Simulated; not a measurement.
# H_i (antibonding, by C) in C (Fd-3m), charge +1, part 2 of 2

How does the lattice of C (Fd-3m) respond to H_i (antibonding, by C) at charge +1, and which states lie at the filling edge? The model is a cell of 128 host atoms with 1 H put in.

Plane-wave PAW DFT, PBEsol; relaxation and single points of a defect supercell at fixed charge in a uniform background.

So far: The starting structure; Relaxing the atoms, PBEsol.

### 3. Levels and charges at this geometry

Level of this step: plane-wave PAW DFT, PBEsol; single point of a charged defect supercell on the structure relaxed with PBEsol; PAW set soft_1.

The relaxed structure is kept and the sampling changed to a 2×2×2 shifted mesh. This run also reports how far each state near the gap is spread.

The sampling is now a 2×2×2 shifted mesh.

qp1.point/input.yaml reads:

```yaml
crystal:
  checkpoint: "../qp1.relax.run"
  host: checkpoint
total_charge: 1
basis:
  ecutwfc: 420
  xc_grid: 2
hamiltonian:
  xc: pbesol
  pseudopotentials: { kind: paw, paw: { folder: soft_1 }, xc_functional: pbe }
kpoints:
  mp_grid: { grid: [2, 2, 2], shift: [0.5, 0.5, 0.5] }
scf:
  occupations: { method: fermi_dirac, width: 0.01 }
  max_iter: 80
output:
  forces: true
  eigenvalues: true
  charged_corrections:
    epsilon: 5.87
    static_epsilon: 5.87
    defect_position: [0.633796, 0.455401, 0.455401]
  eigenstates: { localisation: true }
  populations: true
  band_densities: [{ bands: [v1, v1] }, { bands: [c1, c1] }]
  write_density: true
  write_potential: true
  volumetric_format: npy
  elf: true
checkpoint:
  read: "../qp1.relax.run"
  write: "../qp1.point.run"
  compress: false
  write_wavefunctions: false
  write_every: 100000
```

Command:

```console
> dft run input.yaml --threads 4 --pin off --max-ram 7536MiB --backend cpu --events-out ev --progress --plain --runs-dir out
```

Numbers of over 12 decimals in the logs are rounded to 6 here.

The program printed:

```text
[...]
crystal.checkpoint: the structure is that of <dir>, a `relax` run, at its step 9: its result, under pbesol at a charge of 1 e; 129 atoms read, 0 with a starting moment; crystal.structure_sha256 for this input is
[...]
Crystal: 129 atoms, lattice volume = 655.391 Å³
Basis set: ecut = 420 eV, 12675 PW (Γ), exchange–correlation on 144×144×144 points (8 copies of the dense FFT grid, shifted against one another)
Bands: 385, of which v1, the nominal top of the filled ones, is band 256 counted from 1 (255 counted from 0)
Symmetry: 1 space group operations
[...]
k-points: 4 of 8 (time reversal used)
[...]
iter 1 solved again at ethr=4.43e-6 eV; its pass at ethr=3.10e-3 eV (dr2=2.27e-2 eV) is discarded
[...]
SCF iter   5: F=-31591.443475 eV  HF=-31591.443475 eV  |F-HF|=4.24e-8  |Δ(HF+E_count)|=   1.01e-6  Δρ=4.89e-6  dr2=9.30e-8  ethr=1.95e-11  ⟨swp⟩=15.5  Hψ=11939  notcnv=0
SCF 1 converged in 5 iterations: F = -31591.443475 eV  dr2 = 9.30e-8
[...]
SCF converged after 5 iterations
Free energy (F): -31591.443475 eV
[...]
Internal energy: -31591.443475 eV  (E = F + TS)
E sigma→0 (E₀):  -31591.443475 eV
Fermi energy:    16.955420 eV
[...]
--- Forces (eV/Å), atoms counted from 1 ---
  atom   1  C      0.04345616     0.04345305     0.04623684
  atom   2  C     -0.04313811    -0.04532479    -0.04265297
  [... 75 atoms left out ...]
  atom  78  C     -0.04553919    -0.02586695    -0.04569027
  [... 5 atoms left out ...]
  atom  84  C     -0.01088281    -0.04556520    -0.01731467
  atom  85  C      0.06824841     0.04050301     0.00990943
  atom  86  C     -0.01188490    -0.03527998    -0.05383054
  [... 21 atoms left out ...]
  atom 108  C     -0.04854561    -0.03495574    -0.04191652
  atom 109  C      0.04066810     0.05167006     0.04624234
  atom 110  C     -0.05163263    -0.03907451    -0.04841924
  [... 4 atoms left out ...]
  atom 115  C      0.03340536     0.06357579     0.05644712
  [... 1 atom left out ...]
  atom 117  C      0.02883964     0.04212178     0.00994209
  [... 11 atoms left out ...]
  atom 129  H     -0.04894821    -0.00318860     0.04366940
  max |Σ_I F_I| component: 1.22e-5 eV/Å
--- Charged-cell corrections in eV (Makov–Payne, q = +1.000 e, ε = 5.870) ---
[...]
E_corr1          = +0.407840  (monopole, q²α_M/2εL)
[...]
--- Band table (eV) ---
[...]
[... further k-points left out ...]
--- Löwdin populations: 129 sites ---
  site symbol       q [e]
     0      C      3.9822
     1      C      3.9822
  [... 75 atoms left out ...]
    77      C      3.9882
  [... 5 atoms left out ...]
    83      C      3.9864
    84      C      3.9797
    85      C      3.9796
  [... 21 atoms left out ...]
   107      C      3.9862
   108      C      3.9931
   109      C      3.9886
  [... 4 atoms left out ...]
   114      C      4.0007
  [... 1 atom left out ...]
   116      C      3.9861
  [... 11 atoms left out ...]
   128      H      0.5842
  spilling = 0.003256 (of n_electrons = 512.000000)
--- Band densities, each state counted as filled ---
  window                                       electrons  max residual (eV)  cut levels
  bands: [v1, v1]                               2.000000             3.1e-9           0
  bands: [c1, c1]                               2.000000             1.8e-4           0
```

It took 2 min on 4 threads of Arm Neoverse V1, shared host; peak memory 4.6 GiB; 7.1 min of CPU time.

Under PBEsol at a 2×2×2 shifted mesh the largest force component on this structure is 0.07 eV/Å.

From eigenstates.tsv, first k-point; energies on the run's zero. The participation number counts the atoms that a state is spread over, of 129; bands count from 0.

```csv
spin,band,energy (eV),occupation,participation,largest share on,share
both,250,13.677,2.00,99.4,C17,0.02
both,251,13.910,2.00,125.2,C7,0.01
both,252,13.917,2.00,125.2,C7,0.01
both,253,14.508,2.00,124.6,C1,0.01
both,254,15.038,2.00,125.2,C9,0.01
both,255,15.050,2.00,125.5,C8,0.01
both,256,18.858,0.00,14.8,H129,0.21
both,257,19.703,0.00,29.8,C85,0.11
both,258,19.903,0.00,90.0,C86,0.03
both,259,19.945,0.00,98.4,H129,0.03
both,260,20.029,0.00,114.9,C117,0.02
```

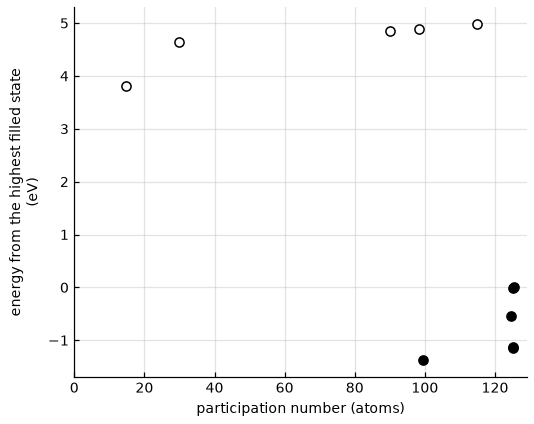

States next to the filling edge at the first k-point: energy against spread. Filled marks are occupied, open marks empty.

Under PBEsol at the first k-point of a 2×2×2 shifted mesh, the highest filled state is spread over 125 of 129 atoms, and the lowest empty one, 3.81 eV above it, is spread over 15 of 129 atoms.

Löwdin populations of the atoms near the centre, and their excess over far atoms of the same element, which can also hold differences between inequivalent host sites (the log counts sites from 0):

```csv
atom,distance from the centre (Å),electrons,excess
H129,0.63,0.584,-
C85,1.11,3.980,-0.002
C78,1.54,3.988,0.006
C84,1.56,3.986,0.005
C86,1.59,3.980,-0.002
C109,1.68,3.993,0.011
C115,1.70,4.001,0.019
C117,1.73,3.986,0.004
```

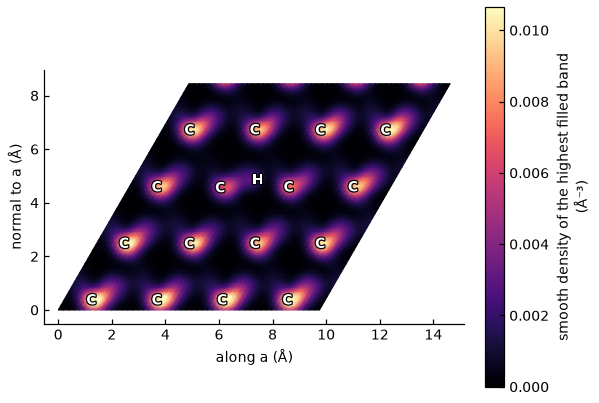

Smooth density of the highest filled band in the ab plane at fractional z = 0.455, through the centre, with atoms of C and H within 0.45 Å of it.

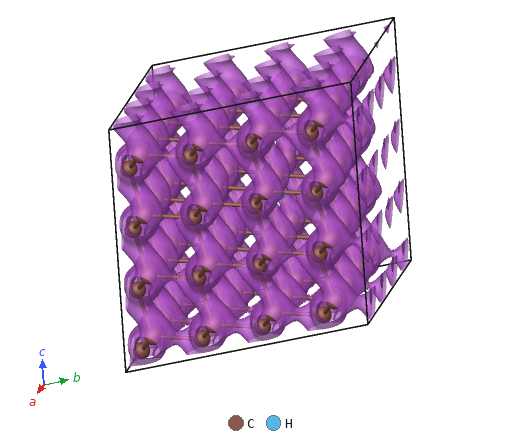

Surface of smooth density of the highest filled band = 0.0044 Å⁻³, which holds about 70 % of the integral of its size.

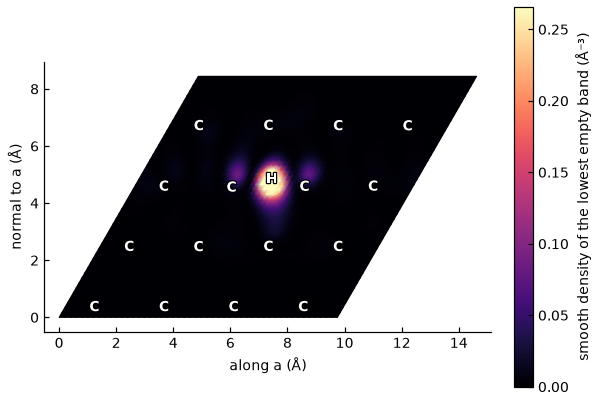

Smooth density of the lowest empty band in the ab plane at fractional z = 0.455, through the centre, with atoms of C and H within 0.45 Å of it.

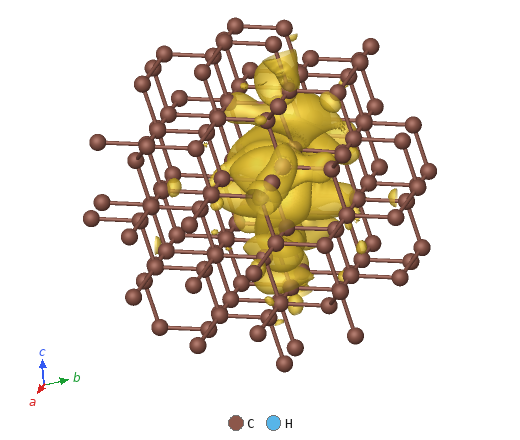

Surface of smooth density of the lowest empty band = 0.0072 Å⁻³, which holds about 70 % of the integral of its size. Atoms within 5.5 Å of the centre are drawn.

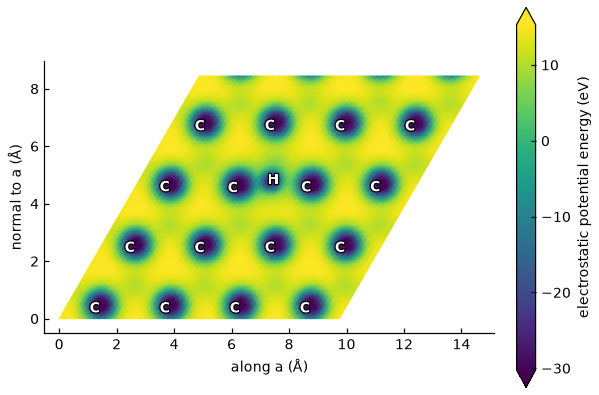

Electrostatic potential energy in the ab plane at fractional z = 0.455, through the centre, with atoms of C and H within 0.45 Å of it. With pseudopotentials it is smooth inside the atoms' cores, unlike the true potential.

From the caveats of place-levels on the PBEsol run of this state at a 2×2×2 shifted mesh, each cut to its opening words:

- charge +1: it parts from the run at its places by a charge that spreads by about 1.5 Å along one vector (1.4 Å or more is wide), by its potential at epsilon 5.87, taken [...]

### 4. Results

```
charge                                                                 : +1
total moment                                                           : none, the run has no spin polarisation
energy gained in the first finished relaxation of this state as set up : 9.60 eV, from the start as set up
largest displacement from the places given at the start                : 0.63 Å
neighbours of H129                                                     : C 1.22, C 1.22, C 1.51, C 1.52, C 1.75, C 1.75 Å
highest filled state at the first k-point                              : spread over 125 of 129 atoms
lowest empty state at the first k-point                                : 3.81 eV above it, spread over 15 of 129 atoms
```

**Reading.** At charge +1 the cell relaxes by 9.60 eV from its start (a figure that depends in part on that start) in its first finished relaxation; after the last one (PBEsol) atoms stand up to 0.63 Å from the places given at the start; at the first k-point the highest filled state is spread over 125 of 129 atoms and the lowest empty one lies 3.81 eV above it. place-levels (PBEsol) holds charge +1 at 0 μB, and puts (+1/0) at 2.05 eV above the valence top, with a gap of 4.21 eV. The energy fell by 9.596 eV from the randomly displaced start; against the sites as typed, H129 ends farthest off, by 0.63 Å, once the mean shift is taken out. H129 ends 0.63 Å from where it was put, so the defect's name tells the start alone. Against a neutral run at the same places, place-levels reads the difference in charge as wide (1.50 Å where it is widest against the cell, wide from 1.38 Å); the carrier so read can be that of either run. What this leaves open: PBEsol makes the gap too small and tends to spread out bound carriers.

[Logs are printed without paths, hosts, clocks, repeated set-up lines and the standing remarks that a program may print on its own settings, such as how far it seeks lower states.]

[Hosts, paths, dates, database ids (printed as entryN), source tags and the programs' standing remarks are cut or masked in the printed files.]

[A defect's name tells the site on which it was built; relaxed atoms can leave that site.]

[For some hosts the program warned that the k-mesh of the response run may be too coarse for force constants and the static dielectric constant; such warnings are not shown here.]
